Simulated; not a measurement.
Run report: FeGe₂, geometry relaxation (part 1 of 2)

FeGe₂ (I4/mcm, 6 atoms in the cell), computed with DFT, PBE, plane waves, PAW, spin-polarised.

The structure derives from a Materials Project entry. Figures and captions count atoms from 1; the log counts them from 0 in places.

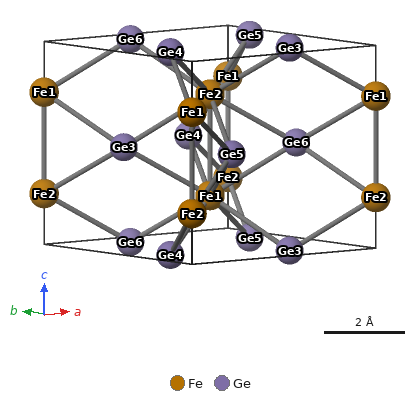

**Figure 1.** The input geometry (ball-and-stick view of the cell 2 times as large as that of the calculation, set on its symmetry axes, seen at an oblique angle; atoms are numbered from 1 in the order of the input). Near neighbours in the crystal (not all of them lie inside the picture): Fe has 2 Fe at 2.57 Å and 8 Ge at 2.58 Å; Ge has 4 Fe at 2.58 Å and 1 Ge at 2.65 Å.

The input:
```yaml
crystal:
  lattice:
    - [-2.9721150703, 2.9721150703, 2.5698754608]
    - [2.9721150703, -2.9721150703, 2.5698754608]
    - [2.9721150703, 2.9721150703, -2.5698754608]
  atoms:
    - { symbol: Fe, position: [0.75, 0.75, 0.0], spin: 1.41 }
    - { symbol: Fe, position: [0.25, 0.25, 0.0], spin: -1.41 }
    - { symbol: Ge, position: [0.1575801142, 0.6575801142, 0.8151602283] }
    - { symbol: Ge, position: [0.3424198858, 0.1575801142, 0.5] }
    - { symbol: Ge, position: [0.6575801142, 0.8424198858, 0.5] }
    - { symbol: Ge, position: [0.8424198858, 0.3424198858, 0.1848397717] }
basis:
  ecutwfc: 300
  ecutrho_ratio: 4
kpoints:
  mp_grid: { grid: [4, 4, 4] }
hamiltonian:
  xc: pbe
scf:
  occupations: { method: gaussian, width: 0.05 }
output:
  forces: true
  stress: true
  eigenvalues: true
  populations: true
magnetization:
  spin_polarized: true
relax:
  f_tol: 0.01
  max_steps: 40
  cell: { stress_tol: 0.1, fix: [volume] }
```

Run on 1 thread of Arm Neoverse V2, 128 GiB of memory available, shared host.

Command:
```bash
dft run input.yaml --threads 1 --pin off --max-ram 2560MiB --backend cpu --events-out ev --progress --plain --runs-dir out
```

Output:
```
Warning: basis.ecutwfc = 300 eV is below the records' recommended 420 eV, and the density's cutoff is lower with it unless basis.ecutrho_ratio is high enough to keep the records' density cutoff: compare with a run at a higher cutoff
Warning: basis.ecutrho_ratio = 4 (ecutrho = 1200 eV) is below the records' recommended 1680 eV
Engine: dft, aarch64-unknown-linux-gnu
Pseudopotentials: kind: paw
Pseudopotential: Fe, paw, valence charge 16, recommended cutoff 420 eV (normal), Fe.paw
Pseudopotential: Ge, paw, valence charge 14, recommended cutoff 420 eV (normal), Ge.paw
Functional definition: PBE
  parameter kappa = 0.804
  parameter beta = 0.06672455060314922
  exchange = pbe_x(kappa = kappa, mu = beta*pi^2/3)
  correlation = pbe_c(beta = beta)
Crystal: 6 atoms, lattice volume = 90.804 Å³
Basis set: ecut = 300 eV, 1051 PW (Γ), exchange–correlation on 60×60×60 points (8 copies of the dense FFT grid, shifted against one another)
Bands: 55, of which v1, the nominal top of the filled ones, is band 44 counted from 1 (43 counted from 0)
Symmetry: 8 space group operations
Space group: I422 (ITA 97), of the structure as read, at distance tolerance 4.5e-5 Å
Magnetic group: BNS 140.549 (UNI 1209), of the structure as read, at distance tolerance 4.5e-5 Å
k-points: 13 of 64 (time reversal used)
Non-local potential: Fe, projectors of the file, l = 0: 3, l = 1: 2, l = 2: 3, l = 3: 1
Non-local potential: Ge, projectors of the file, l = 0: 2, l = 1: 2, l = 2: 3, l = 3: 1
PAW form: soft (Blöchl's): semilocal exchange-correlation on the pseudo side does not see the compensation charge
PAW one-centre angular grid: Fe, 590 points (default); XC on 64 Gauss nodes
PAW one-centre angular grid: Ge, 590 points (default); XC on 64 Gauss nodes
Initial density: superposition of atomic densities (chi_scale 0.1, normalization cell)
Starting moments: Σ|m| = 2.82 μB on 2 of 6 sites
Starting magnetic order: antiferromagnet; an inversion exchanges its spin sublattices: spin-degenerate at every k-point
Initial wavefunctions: pseudopotential atomic-orbital guess
Functional: x = pbe(κ = 0.804, μ = 0.2195149727645171), c = pbe(β = 0.06672455060314922)
iter 1 solved again at ethr=1.72e-3 eV; its pass at ethr=3.10e-3 eV (dr2=1.52e0 eV) is discarded
SCF iter   1: F=—  HF=-26137.901508 eV  |F-HF|=—  |Δ(HF+E_count)|=         —  Δρ=2.19e-2 (↑2.19e-2 ↓2.19e-2)  dr2=1.52e0  dr2_m=6.76e-2  M=0.000 μB ∫|m|=3.053 μB  β_m=0.30  ethr=1.72e-3  ⟨swp⟩=1.5  Hψ=5966  notcnv=0
Mixer restart at iter 1: flushing history
preconditioner: auto → Kerker (q_TF=auto, 2.714 Å⁻¹)  [metal: Δε(μ)=0.026 eV  Ē_g=18.263 eV  σ=0.050 eV  W_gap=0.28  n_scr=34 (ndim 8)  ℏωp=33.1 eV  f_vac=0.000  D(μ)=6.39/eV (n_scr^D=70)]
spin=Collinear: Kerker preconditioning applied to the charge; magnetization (m = ρ↑ − ρ↓) channel mixes plain (no charge-response kernel on spin).
SCF iter   2: F=—  HF=-26138.100849 eV  |F-HF|=—  |Δ(HF+E_count)|=   1.99e-1  Δρ=1.77e-2 (↑1.77e-2 ↓1.77e-2)  dr2=1.96e0  dr2_m=4.75e-2  M=0.000 μB ∫|m|=3.088 μB  β_m=0.49  ethr=1.72e-3  ⟨swp⟩=2.0  Hψ=1708  notcnv=0
preconditioner: auto → Resta (q_TF=auto, 2.714 Å⁻¹)  ε∞=4.2  [insulator: Δε(μ)=0.081 eV  Ē_g=18.413 eV  σ=0.050 eV  W_gap=0.59  n_scr=34 (ndim 8)  ℏωp=33.1 eV  f_vac=0.000  D(μ)=5.63/eV (n_scr^D=62)  ε∞_Penn≈4.2]
spin=Collinear: Resta preconditioning applied to the charge; magnetization (m = ρ↑ − ρ↓) channel mixes plain (no charge-response kernel on spin).
SCF iter   3: F=—  HF=-26139.139329 eV  |F-HF|=—  |Δ(HF+E_count)|=    1.04e0  Δρ=1.20e-2 (↑1.20e-2 ↓1.20e-2)  dr2=9.23e-1  dr2_m=1.72e-2  M=0.000 μB ∫|m|=3.115 μB  β_m=0.74  ethr=1.72e-3  ⟨swp⟩=2.0  Hψ=1908  notcnv=0  defer=26
SCF iter   4: F=—  HF=-26139.658796 eV  |F-HF|=—  |Δ(HF+E_count)|=   5.19e-1  Δρ=3.02e-3 (↑3.02e-3 ↓3.02e-3)  dr2=5.03e-2  dr2_m=1.07e-4  M=0.000 μB ∫|m|=3.166 μB  β_m=0.67  ethr=1.05e-3  ⟨swp⟩=2.2  Hψ=2124  notcnv=0  defer=110
SCF iter   5: F=—  HF=-26139.629387 eV  |F-HF|=—  |Δ(HF+E_count)|=         —  Δρ=3.09e-3 (↑3.09e-3 ↓3.09e-3)  dr2=2.98e-2  dr2_m=7.20e-5  M=-0.000 μB ∫|m|=3.193 μB  β_m=0.67  ethr=5.71e-5  ⟨swp⟩=2.0  Hψ=2722  notcnv=0  defer=110
Mixer restart at iter 5: flushing history
SCF iter   6: F=—  HF=-26139.650663 eV  |F-HF|=—  |Δ(HF+E_count)|=   2.13e-2  Δρ=2.89e-3 (↑2.89e-3 ↓2.86e-3)  dr2=1.33e-2  dr2_m=1.98e-3  M=0.000 μB ∫|m|=3.234 μB  β_m=0.54  ethr=3.39e-5  ⟨swp⟩=2.0  Hψ=2734  notcnv=0  defer=110
SCF iter   7: F=—  HF=-26139.643869 eV  |F-HF|=—  |Δ(HF+E_count)|=   6.79e-3  Δρ=1.24e-3 (↑1.23e-3 ↓1.24e-3)  dr2=3.98e-3  dr2_m=5.31e-4  M=-0.000 μB ∫|m|=3.231 μB  β_m=0.33  ethr=1.51e-5  ⟨swp⟩=2.0  Hψ=2788  notcnv=0  defer=110
SCF iter   8: F=—  HF=-26139.645992 eV  |F-HF|=—  |Δ(HF+E_count)|=   2.12e-3  Δρ=8.36e-4 (↑8.36e-4 ↓8.15e-4)  dr2=9.89e-4  dr2_m=2.23e-4  M=0.000 μB ∫|m|=3.249 μB  β_m=0.60  ethr=4.53e-6  ⟨swp⟩=2.0  Hψ=2438  notcnv=0  defer=110
SCF iter   9: F=—  HF=-26139.645822 eV  |F-HF|=—  |Δ(HF+E_count)|=   1.70e-4  Δρ=5.31e-4 (↑5.17e-4 ↓5.31e-4)  dr2=5.50e-4  dr2_m=5.63e-5  M=-0.000 μB ∫|m|=3.256 μB  β_m=0.54  ethr=1.12e-6  ⟨swp⟩=1.0  Hψ=1448  notcnv=0  defer=110
SCF iter  10: F=—  HF=-26139.645679 eV  |F-HF|=—  |Δ(HF+E_count)|=   1.43e-4  Δρ=1.85e-4 (↑1.85e-4 ↓1.62e-4)  dr2=4.96e-5  dr2_m=1.15e-5  M=-0.000 μB ∫|m|=3.261 μB  β_m=0.62  ethr=6.25e-7  ⟨swp⟩=2.0  Hψ=1584  notcnv=0  defer=110
SCF iter  11: F=—  HF=-26139.645670 eV  |F-HF|=—  |Δ(HF+E_count)|=   9.74e-6  Δρ=8.59e-5 (↑3.54e-5 ↓8.59e-5)  dr2=1.02e-5  dr2_m=7.80e-7  M=-0.000 μB ∫|m|=3.265 μB  β_m=0.47  ethr=5.63e-8  ⟨swp⟩=2.0  Hψ=2063  notcnv=0  defer=110
SCF iter  12: F=—  HF=-26139.645670 eV  |F-HF|=—  |Δ(HF+E_count)|=   2.29e-8  Δρ=2.49e-5 (↑2.49e-5 ↓1.60e-5)  dr2=1.06e-6  dr2_m=3.19e-8  M=-0.000 μB ∫|m|=3.266 μB  β_m=0.72  ethr=1.16e-8  ⟨swp⟩=2.0  Hψ=1620  notcnv=0  defer=110
SCF iter  13: F=—  HF=-26139.645670 eV  |F-HF|=—  |Δ(HF+E_count)|=   5.00e-8  Δρ=7.93e-6 (↑7.93e-6 ↓4.00e-6)  dr2=7.45e-8  dr2_m=9.09e-9  M=-0.000 μB ∫|m|=3.266 μB  β_m=0.86  ethr=1.20e-9  ⟨swp⟩=2.0  Hψ=1596  notcnv=0  defer=110
SCF iter  14: F=-26139.645670 eV  HF=-26139.645670 eV  |F-HF|=2.93e-8  |Δ(HF+E_count)|=   1.07e-9  Δρ=4.61e-6 (↑1.88e-6 ↓4.61e-6)  dr2=3.23e-8  dr2_m=3.56e-9  M=-0.000 μB ∫|m|=3.266 μB  ethr=8.46e-11  ⟨swp⟩=7.0  Hψ=5484  notcnv=0
SCF 1 converged in 14 iterations: F = -26139.645670 eV  dr2 = 3.23e-8
  greatest PAW one-centre occupation: 1.003 electrons in one spin orbital (limit 2), on the Fe atom at site 1 (counted from 0), in its partial waves of l = 1
relax step   1: F+E_penalty+E_count = -26139.64566953 eV  Δ(F+E_penalty+E_count) = +0.000e0 eV  max|allowed force component| = 7.882e-3 eV/Å  Δτ_max = 0.0000 Å  P = -4.009 GPa  Ω = 90.804 Å³  fix = [volume]  reactions: volume -4.009 GPa  (14 SCF iters, dr2 threshold 1.00e-7 eV, accepted)
Basis set: ecut = 300 eV, 1035 PW (Γ), exchange–correlation on 60×60×60 points (8 copies of the dense FFT grid, shifted against one another)
Initial density: handed on by an earlier stage of this run
Starting moments: Σ|m| = 2.82 μB on 2 of 6 sites; this step starts from the density that it was given
Initial wavefunctions: those handed on with the density
iter 1 solved again at ethr=1.03e-8 eV; its pass at ethr=3.10e-3 eV (dr2=9.08e-6 eV) is discarded
SCF iter   1: F=—  HF=-26139.645030 eV  |F-HF|=—  |Δ(HF+E_count)|=         —  Δρ=1.09e-4 (↑1.09e-4 ↓1.08e-4)  dr2=1.30e-5  dr2_m=4.81e-6  M=-0.001 μB ∫|m|=3.267 μB  β_m=0.65  ethr=1.03e-8  ⟨swp⟩=2.7  Hψ=5586  notcnv=0
preconditioner: auto → Kerker (q_TF=auto, 2.538 Å⁻¹)  [metal: Δε(μ)=0.054 eV  Ē_g=18.873 eV  σ=0.050 eV  W_gap=0.47  n_scr=18 (ndim 8)  ℏωp=33.1 eV  f_vac=0.000  D(μ)=5.09/eV (n_scr^D=46)]
spin=Collinear: Kerker preconditioning applied to the charge; magnetization (m = ρ↑ − ρ↓) channel mixes plain (no charge-response kernel on spin).
SCF iter   2: F=—  HF=-26139.645035 eV  |F-HF|=—  |Δ(HF+E_count)|=   5.24e-6  Δρ=6.18e-5 (↑6.07e-5 ↓6.18e-5)  dr2=4.23e-6  dr2_m=1.72e-6  M=-0.001 μB ∫|m|=3.268 μB  β_m=0.65  ethr=1.03e-8  ⟨swp⟩=2.0  Hψ=1694  notcnv=0
SCF iter   3: F=—  HF=-26139.645036 eV  |F-HF|=—  |Δ(HF+E_count)|=   9.11e-7  Δρ=2.41e-5 (↑2.41e-5 ↓1.11e-5)  dr2=3.38e-7  dr2_m=1.31e-7  M=-0.001 μB ∫|m|=3.268 μB  β_m=0.61  ethr=4.81e-9  ⟨swp⟩=2.0  Hψ=2522  notcnv=0
SCF iter   4: F=—  HF=-26139.645036 eV  |F-HF|=—  |Δ(HF+E_count)|=   3.84e-8  Δρ=2.01e-5 (↑1.99e-5 ↓2.01e-5)  dr2=3.62e-8  dr2_m=3.13e-7  M=-0.002 μB ∫|m|=3.268 μB  β_m=0.80  ethr=3.84e-10  ⟨swp⟩=2.0  Hψ=2534  notcnv=0
SCF iter   5: F=—  HF=-26139.645036 eV  |F-HF|=—  |Δ(HF+E_count)|=   1.62e-7  Δρ=2.81e-5 (↑2.63e-5 ↓2.81e-5)  dr2=1.86e-8  dr2_m=6.06e-7  M=-0.002 μB ∫|m|=3.268 μB  β_m=0.90  ethr=4.12e-11  ⟨swp⟩=2.0  Hψ=2550  notcnv=0
SCF iter   6: F=—  HF=-26139.645036 eV  |F-HF|=—  |Δ(HF+E_count)|=   5.60e-8  Δρ=2.40e-5 (↑2.26e-5 ↓2.40e-5)  dr2=1.83e-8  dr2_m=4.39e-7  M=-0.002 μB ∫|m|=3.268 μB  β_m=0.95  ethr=2.11e-11  ⟨swp⟩=1.5  Hψ=1568  notcnv=0
SCF iter   7: F=—  HF=-26139.645036 eV  |F-HF|=—  |Δ(HF+E_count)|=   1.03e-7  Δρ=3.04e-5 (↑2.58e-5 ↓3.04e-5)  dr2=3.85e-8  dr2_m=6.41e-7  M=-0.002 μB ∫|m|=3.268 μB  β_m=0.98  ethr=2.08e-11  ⟨swp⟩=2.0  Hψ=2564  notcnv=0
SCF iter   8: F=—  HF=-26139.645036 eV  |F-HF|=—  |Δ(HF+E_count)|=   1.86e-7  Δρ=9.97e-6 (↑9.97e-6 ↓8.64e-6)  dr2=1.09e-8  dr2_m=7.03e-8  M=-0.001 μB ∫|m|=3.268 μB  β_m=0.99  ethr=2.08e-11  ⟨swp⟩=2.0  Hψ=2579  notcnv=0
SCF iter   9: F=—  HF=-26139.645036 eV  |F-HF|=—  |Δ(HF+E_count)|=   1.02e-8  Δρ=2.85e-6 (↑2.85e-6 ↓2.59e-6)  dr2=1.31e-8  dr2_m=2.88e-9  M=0.000 μB ∫|m|=3.268 μB  β_m=0.96  ethr=1.24e-11  ⟨swp⟩=2.0  Hψ=2580  notcnv=0
SCF iter  10: F=—  HF=-26139.645036 eV  |F-HF|=—  |Δ(HF+E_count)|=   1.11e-8  Δρ=8.01e-6 (↑2.89e-6 ↓8.01e-6)  dr2=1.40e-7  dr2_m=5.89e-9  M=0.000 μB ∫|m|=3.268 μB  β_m=0.98  ethr=1.24e-11  ⟨swp⟩=2.0  Hψ=2493  notcnv=0
SCF iter  11: F=-26139.645036 eV  HF=-26139.645036 eV  |F-HF|=3.12e-8  |Δ(HF+E_count)|=   7.64e-9  Δρ=3.79e-6 (↑3.79e-6 ↓1.99e-6)  dr2=3.24e-8  dr2_m=7.57e-10  M=0.000 μB ∫|m|=3.268 μB  ethr=1.24e-11  ⟨swp⟩=1.0  Hψ=3698  notcnv=0
The SCF converged. Along the directions that its mixing steps explored, a Ritz value of the dielectric operator 1 − χ₀K read negative at each of the last 4 readings (its real part and the size of its imaginary part sum to between -0.57 and -0.46).
SCF 2 converged in 11 iterations: F = -26139.645036 eV  dr2 = 3.24e-8
[... from here on the iterations of each SCF are left out, up to the last one ...]
relax step   2: F+E_penalty+E_count = -26139.64503615 eV  Δ(F+E_penalty+E_count) = +6.334e-4 eV  max|allowed force component| = 8.559e-4 eV/Å  Δτ_max = 0.0009 Å  P = -3.997 GPa  Ω = 90.804 Å³  energy of the carried Pulay correction = -6.768e-4 eV  fix = [volume]  reactions: volume -3.997 GPa  (11 SCF iters, dr2 threshold 1.37e-7 eV, accepted)
preconditioner: auto → Kerker (q_TF=auto, 2.538 Å⁻¹)  [metal: Δε(μ)=0.053 eV  Ē_g=18.872 eV  σ=0.050 eV  W_gap=0.47  n_scr=18 (ndim 8)  ℏωp=33.1 eV  f_vac=0.000  D(μ)=5.07/eV (n_scr^D=46)]
spin=Collinear: Kerker preconditioning applied to the charge; magnetization (m = ρ↑ − ρ↓) channel mixes plain (no charge-response kernel on spin).
The SCF converged. Along the directions that its mixing steps explored, a Ritz value of the dielectric operator 1 − χ₀K read negative at each of the last 4 readings (its real part and the size of its imaginary part sum to between -0.49 and -0.43).
SCF 3 converged in 13 iterations: F = -26139.645407 eV  dr2 = 2.13e-10
relax step   3: F+E_penalty+E_count = -26139.64540685 eV  Δ(F+E_penalty+E_count) = -3.707e-4 eV  max|allowed force component| = 7.672e-4 eV/Å  Δτ_max = 0.0001 Å  P = -4.001 GPa  Ω = 90.804 Å³  energy of the carried Pulay correction = -3.649e-4 eV  fix = [volume]  reactions: volume -4.001 GPa  (13 SCF iters, accepted)
Initial wavefunctions: pseudopotential atomic-orbital guess (no wavefunctions were taken with the density)
preconditioner: auto → Kerker (q_TF=auto, 2.538 Å⁻¹)  [metal: Δε(μ)=0.053 eV  Ē_g=18.873 eV  σ=0.050 eV  W_gap=0.47  n_scr=18 (ndim 8)  ℏωp=33.1 eV  f_vac=0.000  D(μ)=5.06/eV (n_scr^D=46)]
spin=Collinear: Kerker preconditioning applied to the charge; magnetization (m = ρ↑ − ρ↓) channel mixes plain (no charge-response kernel on spin).
SCF 4 converged in 11 iterations: F = -26139.646968 eV  dr2 = 4.06e-11
relax step   4: F+E_penalty+E_count = -26139.64696821 eV  Δ(F+E_penalty+E_count) = -1.561e-3 eV  max|allowed force component| = 7.582e-4 eV/Å  Δτ_max = 0.0000 Å  P = -3.997 GPa  Ω = 90.804 Å³  fix = [volume]  reactions: volume -3.997 GPa  stress off target by 1.32e-1 GPa on what of the cell is left free  SCF on the basis re-selected at this cell (its energy is not comparable with the rows above)  (11 SCF iters)
basis re-selected at this cell: Δ(F+E_penalty+E_count) = -1.561e-3 eV, ΔP = +0.004 GPa vs the last step (what re-selecting the basis moved, of the pressure what is left beyond the Pulay correction that the steps carried, after the strain that the cell walked since its last selection, with what the two solves' SCF thresholds leave and, on support functions, any second-order correction that the steps lacked; it is no measure of the basis error at this ecutwfc). This SCF's stress stands 1.32e-1 GPa from its target on what of the cell is left free (relax.cell.stress_tol is 1.00e-1 GPa) and its largest allowed force component is 7.58e-4 eV/Å (relax.f_tol is 1.00e-2 eV/Å): not within both, so this SCF does not close the relaxation
preconditioner: auto → Kerker (q_TF=auto, 2.538 Å⁻¹)  [metal: Δε(μ)=0.053 eV  Ē_g=18.872 eV  σ=0.050 eV  W_gap=0.47  n_scr=18 (ndim 8)  ℏωp=33.1 eV  f_vac=0.000  D(μ)=5.09/eV (n_scr^D=46)]
spin=Collinear: Kerker preconditioning applied to the charge; magnetization (m = ρ↑ − ρ↓) channel mixes plain (no charge-response kernel on spin).
The SCF converged. Along the directions that its mixing steps explored, a Ritz value of the dielectric operator 1 − χ₀K read negative at each of the last 4 readings (its real part and the size of its imaginary part sum to between -1.7 and -0.47).
SCF 5 converged in 17 iterations: F = -26139.646751 eV  dr2 = 4.19e-11
relax step   5: F+E_penalty+E_count = -26139.64675130 eV  Δ(F+E_penalty+E_count) = +2.169e-4 eV  max|allowed force component| = 1.410e-4 eV/Å  Δτ_max = 0.0000 Å  P = -3.994 GPa  Ω = 90.804 Å³  energy of the carried Pulay correction = -2.425e-4 eV  fix = [volume]  reactions: volume -3.994 GPa  (17 SCF iters, accepted)
iter 1 solved again at ethr=9.69e-9 eV; its pass at ethr=3.10e-3 eV (dr2=8.52e-6 eV) is discarded
```

Run time: the run behind this (6 atoms in its input) took 76 s of wall time on one thread of Arm Neoverse V2. The machine was shared with other jobs. The program was a development build.
